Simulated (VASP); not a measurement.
**Which magnetic order does ZnCr2S4 (Kalininite) take?**

Is ZnCr2S4 (Kalininite) a ferromagnet or an antiferromagnet at this level? The start is a cell from a database of measured crystal structures.

Method: PBE, DFT+U (Cr d 3.5 eV), spin-polarised, from parallel moments; plane waves and PAW (Zn, Cr_pv, S), in the first sound run; inputs show where later runs differ, in VASP 6.6.1.

## 1. Set-up

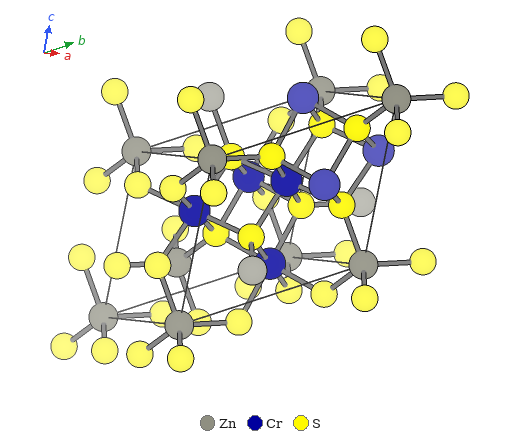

The cell as given, from a free direction (zinc grey, chromium blue, sulfur yellow). Some periodic images of atoms are drawn too.

Structure file:

```xyz
14
Lattice="0.0000 4.9930 4.9930 4.9930 0.0000 4.9930 4.9930 4.9930 0.0000" Properties=species:S:1:pos:R:3 pbc="T T T"
Zn    0.0000    0.0000    0.0000
Zn    2.4965    2.4965    2.4965
Cr    6.2413    6.2413    6.2413
Cr    6.2413    3.7448    3.7448
Cr    3.7448    3.7448    6.2413
Cr    3.7448    6.2413    3.7448
S     3.8366    3.8366    3.8366
S     8.6459    6.3331    6.3331
S     6.1494    6.1494    3.8366
S     6.3331    8.6459    6.3331
S     3.8366    6.1494    6.1494
S     8.6459    8.6459    8.6459
S     6.1494    3.8366    6.1494
S     6.3331    6.3331    8.6459
```

## 2. Magnetic order, start order ferro

Each run starts from other signs of the moments at the same geometry and cutoff; gentle mixing helps it keep them. Any wave vector in a name is a fraction of the reciprocal vectors of the first cell as typed.

The input, INCAR:

```
SYSTEM = ZnCr2S4
PREC = Normal
ENCUT = 350
EDIFF = 1E-06
NELM = 150
ISMEAR = -1
SIGMA = 0.1
LREAL = .FALSE.
ALGO = Normal
GGA = PE
NBANDS = 77
ISPIN = 2
MAGMOM = 0 0 3 3 3 3 0 0 0 0 0 0 0 0
LDAU = .TRUE.
LDAUTYPE = 2
LDAUL = -1 2 -1
LDAUU = 0 3.5 0
LDAUJ = 0 0 0
LDAUPRINT = 1
LASPH = .TRUE.
LMAXMIX = 4
LORBIT = 11
LWAVE = .FALSE.
LCHARG = .TRUE.
KPAR = 4
AMIX = 0.2
BMIX = 1E-04
AMIX_MAG = 0.8
BMIX_MAG = 1E-04
```

The input, POSCAR:

```
ZnCr2S4
1.0
    0.0000000000      4.9930000000      4.9930000000
    4.9930000000      0.0000000000      4.9930000000
    4.9930000000      4.9930000000      0.0000000000
Zn Cr S
2 4 8
Direct
    0.0000000000      0.0000000000      0.0000000000
    0.2500000000      0.2500000000      0.2500000000
    0.6250000000      0.6250000000      0.6250000000
    0.1250000000      0.6250000000      0.6250000000
    0.6250000000      0.6250000000      0.1250000000
    0.6250000000      0.1250000000      0.6250000000
    0.3842000000      0.3842000000      0.3842000000
    0.4026000000      0.8658000000      0.8658000000
    0.3842000000      0.3842000000      0.8474000000
    0.8658000000      0.4026000000      0.8658000000
    0.8474000000      0.3842000000      0.3842000000
    0.8658000000      0.8658000000      0.8658000000
    0.3842000000      0.8474000000      0.3842000000
    0.8658000000      0.8658000000      0.4026000000
```

The input, KPOINTS:

```
Automatic mesh
0
Gamma
4 4 4
0 0 0
```

PAW data sets: Zn, Cr_pv and S (PBE family, release 64).

Command:

```
$ mpirun -np 4 vasp_std
```

Output:

```text
[banner, memory and clock lines left out]
running    4 mpi-ranks, on    1 nodes
 distrk:  each k-point on    1 cores,    4 groups
 distr:  one band on    1 cores,    1 groups

 POSCAR found type information on POSCAR ZnCrS
 POSCAR found :  3 types and      14 ions
 LDA part: xc-table for (Slater+PW92), standard interpolation
 POSCAR, INCAR and KPOINTS ok, starting setup
 FFT: planning ... GRIDC
 FFT: planning ... GRID_SOFT
 FFT: planning ... GRID
 WAVECAR not read
 entering main loop
       N       E                     dE             d eps       ncg     rms          rms(c)
DAV:   1     0.111429241490E+04    0.11143E+04   -0.47756E+04  2656   0.127E+03
DAV:   2     0.794450783336E+02   -0.10348E+04   -0.98428E+03  2480   0.391E+02
DAV:   3    -0.696790401440E+02   -0.14912E+03   -0.14191E+03  2969   0.144E+02
DAV:   4    -0.786498564425E+02   -0.89708E+01   -0.88684E+01  2939   0.348E+01
DAV:   5    -0.788823191707E+02   -0.23246E+00   -0.23189E+00  3152   0.587E+00    0.303E+01
DAV:   6    -0.748073455175E+02    0.40750E+01   -0.32271E+01  3391   0.353E+01    0.192E+01
DAV:   7    -0.752364609191E+02   -0.42912E+00   -0.43007E+00  3432   0.163E+01    0.152E+01
DAV:   8    -0.753486108903E+02   -0.11215E+00   -0.23408E+00  3286   0.750E+00    0.101E+01
DAV:   9    -0.754898946328E+02   -0.14128E+00   -0.98586E-01  3175   0.755E+00    0.343E+00
DAV:  10    -0.755021715881E+02   -0.12277E-01   -0.41080E-02  3048   0.205E+00    0.133E+00
DAV:  11    -0.754992515277E+02    0.29201E-02   -0.22849E-02  3275   0.139E+00    0.621E-01
DAV:  12    -0.754989352981E+02    0.31623E-03   -0.98522E-03  2920   0.409E-01    0.398E-01
DAV:  13    -0.754991423293E+02   -0.20703E-03   -0.14657E-03  3336   0.306E-01    0.196E-01
DAV:  14    -0.754993532574E+02   -0.21093E-03   -0.45194E-04  2968   0.736E-02    0.125E-01
DAV:  15    -0.754993861049E+02   -0.32847E-04   -0.20190E-04  3416   0.631E-02    0.619E-02
DAV:  16    -0.754994161226E+02   -0.30018E-04   -0.34730E-05  3104   0.349E-02    0.154E-02
DAV:  17    -0.754994167963E+02   -0.67375E-06   -0.56069E-06  2736   0.125E-02
   1 F= -.75499417E+02 E0= -.75498970E+02  d E =-.894272E-03  mag=    11.9995
```

It took 59 s on 4 MPI ranks of AMD EPYC 7R43, shared host; peak memory 1 GiB; 3.7 min of CPU time.

The logs omit lines about the potential files and the build; timing stands in the text.

From OUTCAR (step 2):

```text
ion  position               nearest neighbor table
   1  0.000  0.000  0.000-   8 2.32  10 2.32  12 2.32  14 2.32
   2  0.250  0.250  0.250-   7 2.32   9 2.32  11 2.32  13 2.32
   3  0.625  0.625  0.625-   8 2.41   9 2.41  10 2.41  11 2.41  13 2.41  14 2.41
   4  0.125  0.625  0.625-   9 2.41  14 2.41  10 2.41  12 2.41  13 2.41   7 2.41
   5  0.625  0.625  0.125-   8 2.41  10 2.41  11 2.41  13 2.41  12 2.41   7 2.41
   6  0.625  0.125  0.625-   9 2.41  14 2.41   7 2.41  11 2.41  12 2.41   8 2.41
   7  0.384  0.384  0.384-   2 2.32   4 2.41   5 2.41   6 2.41
   8  0.403  0.866  0.866-   1 2.32   5 2.41   3 2.41   6 2.41
   9  0.384  0.384  0.847-   2 2.32   4 2.41   6 2.41   3 2.41
  10  0.866  0.403  0.866-   1 2.32   5 2.41   4 2.41   3 2.41
  11  0.847  0.384  0.384-   2 2.32   5 2.41   3 2.41   6 2.41
  12  0.866  0.866  0.866-   1 2.32   4 2.41   5 2.41   6 2.41
  13  0.384  0.847  0.384-   2 2.32   5 2.41   4 2.41   3 2.41
  14  0.866  0.866  0.403-   1 2.32   4 2.41   6 2.41   3 2.41

  LATTYP: Found a face centered cubic cell.
 ALAT       =     9.9860000000

 Subroutine GETGRP returns: Found 48 space group operations
 (whereof 24 operations were pure point group operations)

The static configuration has the point symmetry T_d .
 The point group associated with its full space group is O_h .

 Found      8 irreducible k-points:

   k-points           NKPTS =      8   k-points in BZ     NKDIM =      8   number of bands    NBANDS=     77

   dimension x,y,z NGX =    32 NGY =   32 NGZ =   32
   dimension x,y,z NGXF=    64 NGYF=   64 NGZF=   64

   ENCUT  =  350.0 eV  25.72 Ry    5.07 a.u.  10.77 10.77 10.77*2*pi/ulx,y,z

   NELECT =     120.0000    total number of electrons

 k-points in reciprocal lattice and weights: Automatic mesh
   0.00000000  0.00000000  0.00000000       0.016
   0.25000000  0.00000000  0.00000000       0.125
   0.50000000  0.00000000  0.00000000       0.062
   0.25000000  0.25000000  0.00000000       0.094
   0.50000000  0.25000000  0.00000000       0.375
  -0.25000000  0.25000000  0.00000000       0.188
   0.50000000  0.50000000  0.00000000       0.047
  -0.25000000  0.50000000  0.25000000       0.094

atom =   3  type =  2  l = 2

 onsite density matrix

spin component  1

  0.9138 -0.0034 -0.0148 -0.0034  0.0000
 -0.0034  0.9138  0.0074 -0.0034 -0.0128
 -0.0148  0.0074  0.3966  0.0074 -0.0000
 -0.0034 -0.0034  0.0074  0.9138  0.0128
  0.0000 -0.0128 -0.0000  0.0128  0.3966

spin component  2

  0.0316 -0.0005 -0.0009 -0.0005  0.0000
 -0.0005  0.0316  0.0004 -0.0005 -0.0007
 -0.0009  0.0004  0.2037  0.0004 -0.0000
 -0.0005 -0.0005  0.0004  0.0316  0.0007
  0.0000 -0.0007 -0.0000  0.0007  0.2037

 occupancies and eigenvectors

  o =  0.0305  v =  0.0000  0.0000  0.0000  0.0000  0.0000 -0.5774 -0.5774  0.0000 -0.5774 -0.0000      0.0000  0.0000  0.0000  0.0000  0.0000  0.0000  0.0000  0.0000  0.0000  0.0000
  o =  0.0321  v =  0.0000  0.0000  0.0000  0.0000  0.0000 -0.6886  0.7243 -0.0051 -0.0357  0.0033      0.0000  0.0000  0.0000  0.0000  0.0000  0.0000  0.0000  0.0000  0.0000  0.0000
  o =  0.0321  v =  0.0000  0.0000  0.0000  0.0000  0.0000  0.4388  0.3769  0.0033 -0.8157  0.0051      0.0000  0.0000  0.0000  0.0000  0.0000  0.0000  0.0000  0.0000  0.0000  0.0000
  o =  0.2037  v =  0.0000  0.0000  0.0000  0.0000  0.0000 -0.0050  0.0021  0.9957  0.0029  0.0921      0.0000  0.0000  0.0000  0.0000  0.0000  0.0000  0.0000  0.0000  0.0000  0.0000
  o =  0.2037  v =  0.0000  0.0000  0.0000  0.0000  0.0000  0.0005 -0.0045 -0.0921  0.0041  0.9957      0.0000  0.0000  0.0000  0.0000  0.0000  0.0000  0.0000  0.0000  0.0000  0.0000
  o =  0.3959  v =  0.0035  0.0226  0.1229 -0.0261  0.9918  0.0000  0.0000  0.0000  0.0000  0.0000      0.0000  0.0000  0.0000  0.0000  0.0000  0.0000  0.0000  0.0000  0.0000  0.0000
  o =  0.3959  v = -0.0281  0.0171 -0.9918  0.0110  0.1229  0.0000  0.0000  0.0000  0.0000  0.0000      0.0000  0.0000  0.0000  0.0000  0.0000  0.0000  0.0000  0.0000  0.0000  0.0000
  o =  0.9070  v =  0.5774  0.5774 -0.0000  0.5774  0.0000  0.0000  0.0000  0.0000  0.0000  0.0000      0.0000  0.0000  0.0000  0.0000  0.0000  0.0000  0.0000  0.0000  0.0000  0.0000
  o =  0.9178  v = -0.8034  0.2781  0.0341  0.5253  0.0061  0.0000  0.0000  0.0000  0.0000  0.0000      0.0000  0.0000  0.0000  0.0000  0.0000  0.0000  0.0000  0.0000  0.0000  0.0000
  o =  0.9178  v =  0.1427 -0.7671 -0.0061  0.6244  0.0341  0.0000  0.0000  0.0000  0.0000  0.0000      0.0000  0.0000  0.0000  0.0000  0.0000  0.0000  0.0000  0.0000  0.0000  0.0000

atom =   4  type =  2  l = 2

 onsite density matrix

spin component  1

  0.9138  0.0034  0.0148 -0.0034 -0.0000
  0.0034  0.9138  0.0074  0.0034 -0.0128
  0.0148  0.0074  0.3966 -0.0074 -0.0000
 -0.0034  0.0034 -0.0074  0.9138 -0.0128
 -0.0000 -0.0128 -0.0000 -0.0128  0.3966

spin component  2

  0.0316  0.0005  0.0009 -0.0005 -0.0000
  0.0005  0.0316  0.0004  0.0005 -0.0007
  0.0009  0.0004  0.2037 -0.0004  0.0000
 -0.0005  0.0005 -0.0004  0.0316 -0.0007
 -0.0000 -0.0007  0.0000 -0.0007  0.2037

 occupancies and eigenvectors

  o =  0.0305  v =  0.0000  0.0000  0.0000  0.0000  0.0000 -0.5774  0.5774  0.0000 -0.5774 -0.0000      0.0000  0.0000  0.0000  0.0000  0.0000  0.0000  0.0000  0.0000  0.0000  0.0000
  o =  0.0321  v =  0.0000  0.0000  0.0000  0.0000  0.0000 -0.8157 -0.3778  0.0061  0.4379  0.0003      0.0000  0.0000  0.0000  0.0000  0.0000  0.0000  0.0000  0.0000  0.0000  0.0000
  o =  0.0321  v =  0.0000  0.0000  0.0000  0.0000  0.0000  0.0347  0.7238 -0.0003  0.6891  0.0061      0.0000  0.0000  0.0000  0.0000  0.0000  0.0000  0.0000  0.0000  0.0000  0.0000
  o =  0.2037  v =  0.0000  0.0000  0.0000  0.0000  0.0000 -0.0047 -0.0037 -0.9523  0.0011  0.3050      0.0000  0.0000  0.0000  0.0000  0.0000  0.0000  0.0000  0.0000  0.0000  0.0000
  o =  0.2037  v =  0.0000  0.0000  0.0000  0.0000  0.0000  0.0015 -0.0033  0.3050 -0.0049  0.9523      0.0000  0.0000  0.0000  0.0000  0.0000  0.0000  0.0000  0.0000  0.0000  0.0000
  o =  0.3959  v =  0.0261  0.0035 -0.9210 -0.0226 -0.3879  0.0000  0.0000  0.0000  0.0000  0.0000      0.0000  0.0000  0.0000  0.0000  0.0000  0.0000  0.0000  0.0000  0.0000  0.0000
  o =  0.3959  v =  0.0110  0.0281 -0.3879  0.0171  0.9210  0.0000  0.0000  0.0000  0.0000  0.0000      0.0000  0.0000  0.0000  0.0000  0.0000  0.0000  0.0000  0.0000  0.0000  0.0000
  o =  0.9070  v =  0.5774 -0.5774 -0.0000  0.5774  0.0000  0.0000  0.0000  0.0000  0.0000  0.0000      0.0000  0.0000  0.0000  0.0000  0.0000  0.0000  0.0000  0.0000  0.0000  0.0000
[...]
o =  0.2037  v =  0.0000  0.0000  0.0000  0.0000  0.0000  0.0050 -0.0026  0.9994  0.0023 -0.0344      0.0000  0.0000  0.0000  0.0000  0.0000  0.0000  0.0000  0.0000  0.0000  0.0000
  o =  0.3959  v =  0.0043 -0.0264 -0.1527 -0.0221  0.9877  0.0000  0.0000  0.0000  0.0000  0.0000      0.0000  0.0000  0.0000  0.0000  0.0000  0.0000  0.0000  0.0000  0.0000  0.0000
  o =  0.3959  v =  0.0280 -0.0102 -0.9877  0.0177 -0.1527  0.0000  0.0000  0.0000  0.0000  0.0000      0.0000  0.0000  0.0000  0.0000  0.0000  0.0000  0.0000  0.0000  0.0000  0.0000
  o =  0.9070  v =  0.5774  0.5774  0.0000 -0.5774  0.0000  0.0000  0.0000  0.0000  0.0000  0.0000      0.0000  0.0000  0.0000  0.0000  0.0000  0.0000  0.0000  0.0000  0.0000  0.0000
  o =  0.9178  v = -0.8105  0.4871 -0.0344 -0.3235  0.0040  0.0000  0.0000  0.0000  0.0000  0.0000      0.0000  0.0000  0.0000  0.0000  0.0000  0.0000  0.0000  0.0000  0.0000  0.0000
  o =  0.9178  v = -0.0945 -0.6547 -0.0040 -0.7492 -0.0344  0.0000  0.0000  0.0000  0.0000  0.0000      0.0000  0.0000  0.0000  0.0000  0.0000  0.0000  0.0000  0.0000  0.0000  0.0000

 average (electrostatic) potential at core
       1 -34.0132       2 -34.0132       3 -71.4277       4 -71.4277       5 -71.4277
       6 -71.4277       7 -86.0435       8 -86.0435       9 -86.0435      10 -86.0435
      11 -86.0435      12 -86.0435      13 -86.0435      14 -86.0435

 E-fermi :   5.4367

 spin component 1
 k-point     1 :       0.0000    0.0000    0.0000
  band No.  band energies     occupation
    ...
     62       3.2521      1.00000
     63       3.2521      1.00000
     64       4.8199      0.99791
     65       4.8199      0.99791
     66       4.8199      0.99791
     67       7.4883      0.00000
     68       7.4883      0.00000
     69       7.4886      0.00000
     70       7.4969      0.00000
     71       7.4973      0.00000
    ...

 k-point     2 :       0.2500    0.0000    0.0000
  band No.  band energies     occupation
    ...
     62       3.4386      1.00000
     63       3.4387      1.00000
     64       4.0965      1.00000
     65       4.7388      0.99907
     66       4.7388      0.99907
     67       6.7918      0.00000
     68       7.0643      0.00000
     69       7.0644      0.00000
     70       7.2139      0.00000
     71       7.2141      0.00000
    ...

 k-point     3 :       0.5000    0.0000    0.0000
  band No.  band energies     occupation
    ...
     62       3.5884      1.00000
     63       3.9137      1.00000
     64       3.9138      1.00000
     65       4.4399      0.99995
     66       4.4400      0.99995
     67       6.5155      0.00002
     68       6.7877      0.00000
     69       6.7877      0.00000
     70       6.9406      0.00000
     71       6.9409      0.00000
    ...

 k-point     4 :       0.2500    0.2500    0.0000
  band No.  band energies     occupation
    ...
     62       3.4577      1.00000
     63       3.4577      1.00000
     64       3.9739      1.00000
     65       4.6906      0.99943
     66       4.6906      0.99943
     67       6.5350      0.00002
     68       6.7698      0.00000
     69       6.7698      0.00000
     70       6.8328      0.00000
     71       7.4288      0.00000
    ...

 k-point     5 :       0.5000    0.2500    0.0000
  band No.  band energies     occupation
    ...
     62       3.6223      1.00000
     63       3.7924      1.00000
     64       3.8502      1.00000
     65       4.3899      0.99997
     66       4.4545      0.99995
     67       6.3616      0.00010
     68       6.4710      0.00003
     69       6.4797      0.00003
     70       6.7843      0.00000
     71       6.9842      0.00000
    ...

 k-point     6 :      -0.2500    0.2500    0.0000
  band No.  band energies     occupation
    ...
     62       3.4850      1.00000
     63       3.6147      1.00000
     64       3.7620      1.00000
     65       4.4631      0.99994
     66       4.5718      0.99982
     67       6.6154      0.00001
     68       6.7453      0.00000
     69       6.8367      0.00000
     70       6.8772      0.00000
     71       6.9374      0.00000
    ...

  Total        6.4922590      6.4922590      6.4922590      0.0000000      0.0000000     -0.0000000
  in kB       41.7822409     41.7822409     41.7822409      0.0000000      0.0000000     -0.0000000
  external PRESSURE =      41.7822409 kB  Pullay stress =       0.0000000 kB

  energy-cutoff  :      350.00
  volume of cell :      248.95
      direct lattice vectors                 reciprocal lattice vectors
     0.000000000  4.993000000  4.993000000    -0.100140196  0.100140196  0.100140196
     4.993000000  0.000000000  4.993000000     0.100140196 -0.100140196  0.100140196
     4.993000000  4.993000000  0.000000000     0.100140196  0.100140196 -0.100140196

 POSITION                                       TOTAL-FORCE (eV/Angst)
 -----------------------------------------------------------------------------------
      0.00000      0.00000      0.00000        -0.000000     -0.000000     -0.000000
      2.49650      2.49650      2.49650        -0.000000     -0.000000     -0.000000
      6.24125      6.24125      6.24125        -0.000000     -0.000000     -0.000000
      6.24125      3.74475      3.74475        -0.000000     -0.000000     -0.000000
      3.74475      3.74475      6.24125        -0.000000     -0.000000     -0.000000
      3.74475      6.24125      3.74475        -0.000000     -0.000000     -0.000000
      3.83662      3.83662      3.83662        -0.067976     -0.067976     -0.067976
      8.64588      6.33312      6.33312         0.067976     -0.067976     -0.067976
      6.14938      6.14938      3.83662         0.067976      0.067976     -0.067976
      6.33312      8.64588      6.33312        -0.067976      0.067976     -0.067976
      3.83662      6.14938      6.14938        -0.067976      0.067976      0.067976
      8.64588      8.64588      8.64588         0.067976      0.067976      0.067976
      6.14938      3.83662      6.14938         0.067976     -0.067976      0.067976
      6.33312      6.33312      8.64588        -0.067976     -0.067976      0.067976
 -----------------------------------------------------------------------------------
    total drift:                                0.000000      0.000000      0.000000

  FREE ENERGIE OF THE ION-ELECTRON SYSTEM (eV)
  ---------------------------------------------------
  free  energy   TOTEN  =       -75.4994167963 eV

  energy  without entropy=      -75.4985225241  energy(sigma->0) =      -75.49896966

 total charge
# of ion       s       p       d       tot
------------------------------------------
    1        0.523   0.484   9.791  10.797
    2        0.523   0.484   9.791  10.797
    3        0.289   6.292   4.011  10.593
    4        0.289   6.292   4.011  10.593
    5        0.289   6.292   4.011  10.593
    6        0.289   6.292   4.011  10.593
    7        1.322   2.451   0.000   3.773
    8        1.322   2.451   0.000   3.773
    9        1.322   2.451   0.000   3.773
   10        1.322   2.451   0.000   3.773
   11        1.322   2.451   0.000   3.773
   12        1.322   2.451   0.000   3.773
   13        1.322   2.451   0.000   3.773
   14        1.322   2.451   0.000   3.773
--------------------------------------------------
tot         12.780  45.747  35.626  94.153

 magnetization (x)
# of ion       s       p       d       tot
------------------------------------------
    1        0.008   0.012  -0.006   0.015
    2        0.008   0.012  -0.006   0.015
    3        0.041   0.042   3.024   3.107
    4        0.041   0.042   3.024   3.107
    5        0.041   0.042   3.024   3.107
    6        0.041   0.042   3.024   3.107
    7       -0.008  -0.102   0.000  -0.110
    8       -0.008  -0.102   0.000  -0.110
    9       -0.008  -0.102   0.000  -0.110
   10       -0.008  -0.102   0.000  -0.110
   11       -0.008  -0.102   0.000  -0.110
   12       -0.008  -0.102   0.000  -0.110
   13       -0.008  -0.102   0.000  -0.110
   14       -0.008  -0.102   0.000  -0.110
--------------------------------------------------
tot          0.117  -0.622  12.084  11.579

[... 6 further parts left out ...]
```

The magnetic state follows from one typed start and may not be the lowest. The gap is read on the k-mesh alone, so it is an upper bound where the band edges lie off the mesh.

Numbers from this step:

| Quantity | Value |
| --- | --- |
| electronic cycles | 17 |
| electrons | 120 |
| free energy (TOTEN) | -75.4994 eV |
| energy at zero smearing | -75.4990 eV |
| Fermi energy | 5.437 eV |
| moment of the cell, from the last line of the log | 12 μB |
| metallic | no |
| gap on the k-mesh | 1.003 eV |
| least direct gap on the k-mesh | 1.003 eV |

Spin moment in the PAW sphere by atom:

```
atom  spin moment in the PAW sphere (μB)
 Zn1                                0.01
 Zn2                                0.01
 Cr3                                3.11
 Cr4                                3.11
 Cr5                                3.11
 Cr6                                3.11
  S7                               -0.11
  S8                               -0.11
  S9                               -0.11
 S10                               -0.11
 S11                               -0.11
 S12                               -0.11
 S13                               -0.11
 S14                               -0.11
```

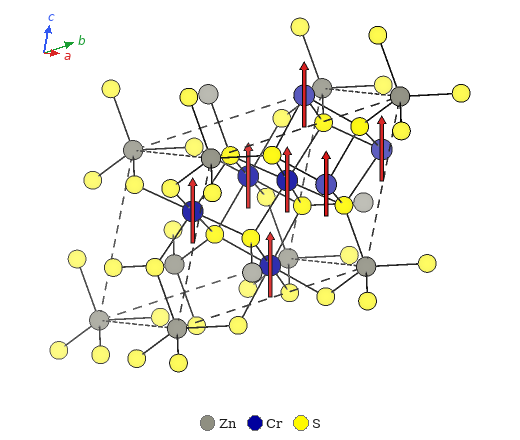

Spin moment in the PAW sphere as arrows, the longest 3.11 μB. Up and down stand for the sign. Arrows give size and sign along the axis of quantisation, drawn up and down the page. Some periodic images of atoms are drawn too.

[end of part 1 of 3]

[Lines on the potential files, build, host, timing and source positions are cut from VASP's logs without a mark.]

[Logs are printed without paths, hosts, clocks, repeated set-up lines and the standing remarks that a program may print on its own settings, such as how far it seeks lower states.]

[Hosts, paths, dates, database ids (printed as entryN), source tags and the programs' standing remarks are cut or masked in the printed files.]

[Runs that stopped without an error message from VASP are left out.]

[In band tables of VASP the shares of atoms and orbitals are scaled to a sum of 1 inside the atoms' spheres.]
